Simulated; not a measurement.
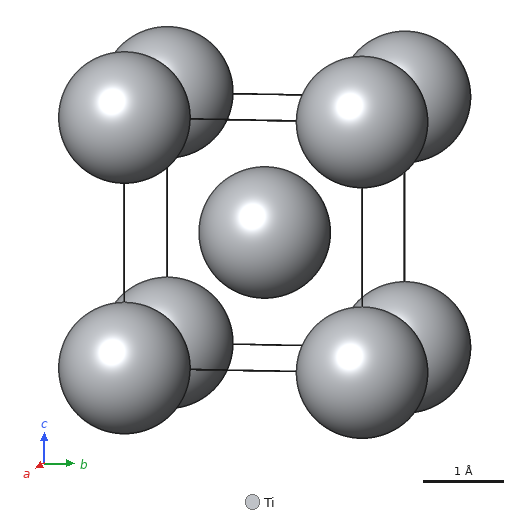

This spheres-only model is shown slightly off an axis. The wireframe shows the conventional unit cell. Cell: a = 3.019 Å, b = 3.019 Å, c = 3.151 Å, α = 90.00°, β = 90.00°, γ = 90.00°.

- The element is titanium.
- Its lattice is body-centred tetragonal, its space group I4/mmm (No. 139).
- The cell holds two atoms.

The initial geometry was a measured structure from the Crystallography Open Database. The cell was then strained or its atoms displaced on purpose. It went into a calculation with the program.

At this level of theory the cell isn't at rest (compressed, at 26 GPa), so its distances can differ from those at equilibrium, the more so the softer the solid.

Timing: the PBE single point behind this took 3.3 s (wall time) on one thread (processor not recorded). The program was a development build.
